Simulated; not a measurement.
**Li3Bi: single points about a listed cell**

Aim: see how energy, forces, stress and gap of Li3Bi answer to random distortions, further strains and shifts, swapped elements, distortions that keep the symmetry. Nothing is relaxed unless a step says so.

Program: an electronic-structure code. Level of theory: DFT PBEsol, scalar-relativistic, plane waves, PAW. These are calculated values, not measurements.

### 1 The system as given

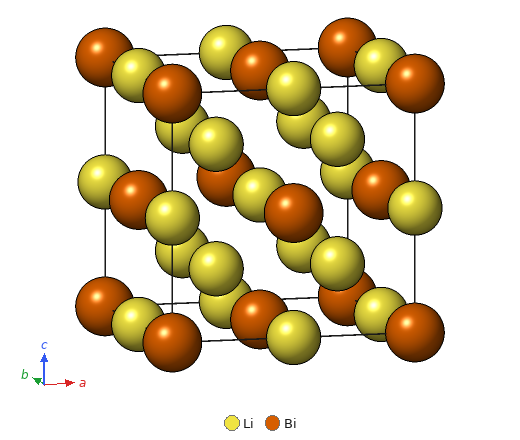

Start, viewed slightly off an axis; lithium yellow, bismuth orange. Atoms on the faces are drawn again on the opposite ones. The cell drawn here is the conventional one.

As a file:

```
Li Bi
1.0
     0.00000    3.34550    3.34550
     3.34550    0.00000    3.34550
     3.34550    3.34550    0.00000
Li Bi
3 1
Direct
  0.75000 0.75000 0.75000
  0.50000 0.50000 0.50000
  0.25000 0.25000 0.25000
  0.00000 0.00000 0.00000
```

The structure comes from the Materials Project (structure only).

### 2 A distortion that keeps the symmetry

The change: strain xx, yy, zz, yz, xz, xy = -3.7, -3.7, -3.7, +0.0, +0.0, +0.0 %.

The input, input.yaml:

```yaml
crystal:
  lattice:
    - [0.0, 3.220073547, 3.220073547]
    - [3.220073547, 0.0, 3.220073547]
    - [3.220073547, 3.220073547, 0.0]
  atoms:
    - { symbol: Li, position: [0.75, 0.75, 0.75] }
    - { symbol: Li, position: [0.5, 0.5, 0.5] }
    - { symbol: Li, position: [0.25, 0.25, 0.25] }
    - { symbol: Bi, position: [0.0, 0.0, 0.0] }
basis:
  ecutwfc: 420
kpoints:
  mp_grid: { grid: [10, 10, 10] }
hamiltonian:
  xc: pbesol
scf:
  occupations: { method: gaussian, width: 0.05 }
output:
  forces: true
  stress: true
  eigenvalues: true
  populations: true
```

Run with:

```sh
> dft run input.yaml --threads 1 --pin off --max-ram 1331MiB --backend cpu --events-out ev --progress --plain --runs-dir out
```

Log, cut to the lines that bear on the results:

```text
Warning: RAYON_NUM_THREADS=1 ignored (pool sized by the plan → 1); use --threads N
[...]
Pseudopotentials: kind: paw
Pseudopotential: Li, paw, valence charge 3, recommended cutoff 420 eV (normal), Li.paw
Pseudopotential: Bi, paw, valence charge 15, recommended cutoff 420 eV (normal), Bi.paw
Functional definition: PBEsol
[...]
Crystal: 4 atoms, lattice volume = 66.777 Å³
Basis set: ecut = 420 eV, 1291 PW (Γ), exchange–correlation on 64×64×64 points (8 copies of the dense FFT grid, shifted against one another)
Bands: 16, of which v1, the nominal top of the filled ones, is band 12 counted from 1 (11 counted from 0)
Symmetry: 48 space group operations
Space group: Fm-3m (ITA 225), of the structure as read, at distance tolerance 4.1e-5 Å
k-points: 47 of 1000
[...]
SCF iter   1: F=—  HF=-12853.202302 eV  |F-HF|=—  |Δ(HF+E_count)|=         —  Δρ=2.46e-3  dr2=5.30e-3  ethr=1.77e-3  ⟨swp⟩=5.4  Hψ=3418  notcnv=0
[...]
SCF iter   6: F=-12853.198239 eV  HF=-12853.198239 eV  |F-HF|=6.82e-9  |Δ(HF+E_count)|=   4.18e-8  Δρ=3.64e-6  dr2=1.09e-8  ethr=4.17e-10  ⟨swp⟩=6.5  Hψ=3251  notcnv=0
[...]
SCF converged after 6 iterations
Free energy (F): -12853.198239 eV
[...]
E sigma→0 (E₀):  -12853.198239 eV
Fermi energy:    7.369296 eV
[...]
--- Forces (eV/Å), atoms counted from 1 ---
  atom   1  Li     0.00000000    -0.00000000     0.00000000
  atom   2  Li     0.00000000    -0.00000000    -0.00000000
  atom   3  Li     0.00000000    -0.00000000     0.00000000
  atom   4  Bi    -0.00000000     0.00000000     0.00000000
[...]
--- Stress (GPa, compression-positive) ---
        3.491692      -0.000000       0.000000
        0.000000       3.491692       0.000000
       -0.000000      -0.000000       3.491692
  P = ⅓ Tr σ = 3.4917 GPa (34.917 kbar)
--- Band table (eV; the first three rows and the last of 47) ---
  k-point 0: bands = ["-39.2357", "-38.5077", "-38.4961", "-14.8471", "-14.8471", "-14.8471", "-14.8173", "-14.8173", "-4.0053", "7.1367", "7.1367", "7.1367", "8.7526", "10.0828", "10.0828", "10.0828"]
[...]
--- Löwdin populations: 4 sites ---
  site symbol       q [e]
     0     Li      2.4013
     1     Li      2.4040
     2     Li      2.4013
     3     Bi     16.5064
  spilling = 0.011956 (of n_electrons = 24.000000)
```

Wall time 3.3 s (1 thread of an Arm CPU, shared host); peak memory 0.4 GiB.

Per atom:

| atom | Löwdin electrons |
| --- | --- |
| Li1 | 2.40 |
| Li2 | 2.40 |
| Li3 | 2.40 |
| Bi4 | 16.51 |

The Löwdin counts miss 0.29 of the 24 electrons, which the atomic orbitals do not span, so they are no charges.

### 3 Random moves and strain, cell strained

What differs from the listed cell: strain xx, yy, zz, yz, xz, xy = +3.4, +2.5, +2.1, -0.2, -2.0, -0.4 %; atoms moved by 0.15 Å root mean square, at most 0.22 Å.

The input, input.yaml:

```yaml
crystal:
  lattice:
    - [-0.0807602783, 3.4247510045, 3.4099304563]
    - [3.3920320516, -0.0195042428, 3.3486744209]
    - [3.4450916214, 3.4165545388, -0.0725638126]
  atoms:
    - { symbol: Li, position: [0.7234837541, 0.7126512802, 0.7924331673] }
    - { symbol: Li, position: [0.5057659608, 0.536299548, 0.4676161641] }
    - { symbol: Li, position: [0.2425706088, 0.2581527518, 0.2505245859] }
    - { symbol: Bi, position: [0.0281781818, -0.0071020855, -0.0105724227] }
basis:
  ecutwfc: 420
kpoints:
  mp_grid: { grid: [10, 10, 10] }
hamiltonian:
  xc: pbesol
scf:
  occupations: { method: gaussian, width: 0.05 }
output:
  forces: true
  stress: true
  eigenvalues: true
```

Run with:

```sh
> dft run input.yaml --threads 1 --pin off --max-ram 1331MiB --backend cpu --events-out ev --progress --plain --runs-dir out
```

Log, cut to the lines that bear on the results:

```text
Warning: RAYON_NUM_THREADS=1 ignored (pool sized by the plan → 1); use --threads N
[...]
Pseudopotentials: kind: paw
Pseudopotential: Li, paw, valence charge 3, recommended cutoff 420 eV (normal), Li.paw
Pseudopotential: Bi, paw, valence charge 15, recommended cutoff 420 eV (normal), Bi.paw
Functional definition: PBEsol
[...]
Crystal: 4 atoms, lattice volume = 81.023 Å³
Basis set: ecut = 420 eV, 1569 PW (Γ), exchange–correlation on 72×64×72 points (8 copies of the dense FFT grid, shifted against one another)
Bands: 16, of which v1, the nominal top of the filled ones, is band 12 counted from 1 (11 counted from 0)
Symmetry: 1 space group operations
Space group: P1 (ITA 1), of the structure as read, at distance tolerance 4.3e-5 Å
k-points: 504 of 1000 (time reversal used)
[...]
SCF converged after 6 iterations
Free energy (F): -12853.091614 eV
[...]
E sigma→0 (E₀):  -12853.091614 eV
Entropy (-TS):   -0.000000 eV (-0.000 meV/atom)
Fermi energy:    5.517225 eV
[...]
--- Forces (eV/Å), atoms counted from 1 ---
  atom   1  Li    -0.11306338     0.00842814     0.53881057
  atom   2  Li     0.05547818     0.08359577    -0.22656088
  atom   3  Li    -0.06490952     0.03281974     0.06134618
  atom   4  Bi     0.12256170    -0.12500125    -0.37356228
[...]
--- Stress (GPa, compression-positive) ---
       -1.858426       0.526141       0.951802
        0.526141      -1.751223      -0.023460
        0.951802      -0.023460      -2.067558
  P = ⅓ Tr σ = -1.8924 GPa (-18.924 kbar)
--- Band table (eV; the first three rows and the last of 504) ---
  k-point 0: bands = ["-41.2754", "-40.5169", "-40.4748", "-16.4906", "-16.4881", "-16.4758", "-16.4655", "-16.4622", "-5.2113", "5.0598", "5.2561", "5.3981", "5.9313", "8.1151", "8.2577", "8.3927"]
[...]
```

It took 61 s on 1 thread of an Arm CPU, shared host; peak memory 0.96 GiB.

### 4 A change within the space group

What differs from the listed cell: strain xx, yy, zz, yz, xz, xy = +0.4, +0.4, +0.4, +0.0, +0.0, +0.0 %.

The input, input.yaml:

```yaml
crystal:
  lattice:
    - [0.0, 3.3596476484, 3.3596476484]
    - [3.3596476484, 0.0, 3.3596476484]
    - [3.3596476484, 3.3596476484, 0.0]
  atoms:
    - { symbol: Li, position: [0.75, 0.75, 0.75] }
    - { symbol: Li, position: [0.5, 0.5, 0.5] }
    - { symbol: Li, position: [0.25, 0.25, 0.25] }
    - { symbol: Bi, position: [0.0, 0.0, 0.0] }
basis:
  ecutwfc: 420
kpoints:
  mp_grid: { grid: [10, 10, 10] }
hamiltonian:
  xc: pbesol
scf:
  occupations: { method: gaussian, width: 0.05 }
output:
  forces: true
  stress: true
  eigenvalues: true
```

Run with:

```sh
> dft run input.yaml --threads 1 --pin off --max-ram 1331MiB --backend cpu --events-out ev --progress --plain --runs-dir out
```

Log, cut to the lines that bear on the results:

```text
Warning: RAYON_NUM_THREADS=1 ignored (pool sized by the plan → 1); use --threads N
[...]
Pseudopotentials: kind: paw
Pseudopotential: Li, paw, valence charge 3, recommended cutoff 420 eV (normal), Li.paw
Pseudopotential: Bi, paw, valence charge 15, recommended cutoff 420 eV (normal), Bi.paw
Functional definition: PBEsol
[...]
Crystal: 4 atoms, lattice volume = 75.842 Å³
Basis set: ecut = 420 eV, 1459 PW (Γ), exchange–correlation on 64×64×64 points (8 copies of the dense FFT grid, shifted against one another)
Bands: 16, of which v1, the nominal top of the filled ones, is band 12 counted from 1 (11 counted from 0)
Symmetry: 48 space group operations
Space group: Fm-3m (ITA 225), of the structure as read, at distance tolerance 4.2e-5 Å
k-points: 47 of 1000
[...]
SCF iter   1: F=—  HF=-12853.264745 eV  |F-HF|=—  |Δ(HF+E_count)|=         —  Δρ=2.18e-3  dr2=4.95e-3  ethr=1.77e-3  ⟨swp⟩=5.4  Hψ=3436  notcnv=0
[...]
SCF iter   6: F=-12853.260981 eV  HF=-12853.260981 eV  |F-HF|=2.82e-9  |Δ(HF+E_count)|=   1.37e-7  Δρ=2.12e-6  dr2=4.61e-9  ethr=4.17e-10  ⟨swp⟩=6.7  Hψ=3299  notcnv=0
[...]
SCF converged after 6 iterations
Free energy (F): -12853.260981 eV
[...]
E sigma→0 (E₀):  -12853.260981 eV
Fermi energy:    6.088044 eV
[...]
--- Forces (eV/Å), atoms counted from 1 ---
  atom   1  Li    -0.00000000    -0.00000000    -0.00000000
  atom   2  Li     0.00000000     0.00000000     0.00000000
  atom   3  Li    -0.00000000     0.00000000     0.00000000
  atom   4  Bi    -0.00000000     0.00000000     0.00000000
[...]
--- Stress (GPa, compression-positive) ---
       -0.839947       0.000000       0.000000
       -0.000000      -0.839947      -0.000000
       -0.000000      -0.000000      -0.839947
  P = ⅓ Tr σ = -0.8399 GPa (-8.399 kbar)
--- Band table (eV; the first three rows and the last of 47) ---
  k-point 0: bands = ["-40.6002", "-39.8343", "-39.8276", "-15.9458", "-15.9458", "-15.9458", "-15.9244", "-15.9244", "-4.8104", "5.8850", "5.8850", "5.8850", "6.8325", "8.8157", "8.8157", "8.8157"]
[...]
```

It took 3.2 s on 1 thread of an Arm CPU, shared host; peak memory 0.41 GiB.

### 5 Substitution of an element, cell strained: Li → Na, first probe

The change: Na takes all sites of Li, and lengths are scaled by 1.129 as a first guess of the size; strain xx, yy, zz, yz, xz, xy = -3.5, -3.5, -3.5, +0.0, +0.0, +0.0 %.

The input, input.yaml:

```yaml
crystal:
  lattice:
    - [0.0, 3.6441261826, 3.6441261826]
    - [3.6441261826, 0.0, 3.6441261826]
    - [3.6441261826, 3.6441261826, 0.0]
  atoms:
    - { symbol: Na, position: [0.75, 0.75, 0.75] }
    - { symbol: Na, position: [0.5, 0.5, 0.5] }
    - { symbol: Na, position: [0.25, 0.25, 0.25] }
    - { symbol: Bi, position: [0.0, 0.0, 0.0] }
basis:
  ecutwfc: 420
kpoints:
  mp_grid: { grid: [4, 4, 4] }
hamiltonian:
  xc: pbesol
scf:
  occupations: { method: gaussian, width: 0.1 }
output:
  forces: true
  stress: true
  eigenvalues: true
```

Run with:

```sh
> dft run input.yaml --threads 1 --pin off --max-ram 1331MiB --backend cpu --events-out ev --progress --plain --runs-dir out
```

Log, cut to the lines that bear on the results:

```text
Warning: RAYON_NUM_THREADS=1 ignored (pool sized by the plan → 1); use --threads N
[...]
Pseudopotentials: kind: paw
Pseudopotential: Na, paw, valence charge 9, recommended cutoff 420 eV (normal), Na.paw
Pseudopotential: Bi, paw, valence charge 15, recommended cutoff 420 eV (normal), Bi.paw
Functional definition: PBEsol
[...]
Crystal: 4 atoms, lattice volume = 96.785 Å³
Basis set: ecut = 420 eV, 1917 PW (Γ), exchange–correlation on 72×72×72 points (8 copies of the dense FFT grid, shifted against one another)
Bands: 26, of which v1, the nominal top of the filled ones, is band 21 counted from 1 (20 counted from 0)
Symmetry: 48 space group operations
Space group: Fm-3m (ITA 225), of the structure as read, at distance tolerance 4.6e-5 Å
k-points: 8 of 64
[...]
SCF iter   1: F=—  HF=-16670.942513 eV  |F-HF|=—  |Δ(HF+E_count)|=         —  Δρ=2.86e-3  dr2=5.38e-3  ethr=1.77e-3  ⟨swp⟩=5.9  Hψ=856  notcnv=0
[...]
SCF iter   6: F=-16670.936918 eV  HF=-16670.936918 eV  |F-HF|=3.17e-9  |Δ(HF+E_count)|=   1.08e-7  Δρ=2.56e-6  dr2=4.27e-9  ethr=2.38e-10  ⟨swp⟩=8.9  Hψ=967  notcnv=0
[...]
SCF converged after 6 iterations
Free energy (F): -16670.936918 eV
[...]
E sigma→0 (E₀):  -16670.935512 eV
Entropy (-TS):   -0.002812 eV (-0.703 meV/atom)
Fermi energy:    6.099055 eV
[...]
--- Forces (eV/Å), atoms counted from 1 ---
  atom   1  Na     0.00000000    -0.00000000     0.00000000
  atom   2  Na     0.00000000    -0.00000000    -0.00000000
  atom   3  Na     0.00000000     0.00000000     0.00000000
  atom   4  Bi    -0.00000000    -0.00000000     0.00000000
[...]
--- Stress (GPa, compression-positive) ---
        3.416502      -0.000000       0.000000
        0.000000       3.416502      -0.000000
        0.000000       0.000000       3.416502
  P = ⅓ Tr σ = 3.4165 GPa (34.165 kbar)
--- Band table (eV; the first three rows and the last of 8) ---
[... band rows left out ...]
[...]
```

It took 1.4 s on 1 thread of an Arm CPU, shared host; peak memory 0.38 GiB.

(Continued in part 2 of 2.)
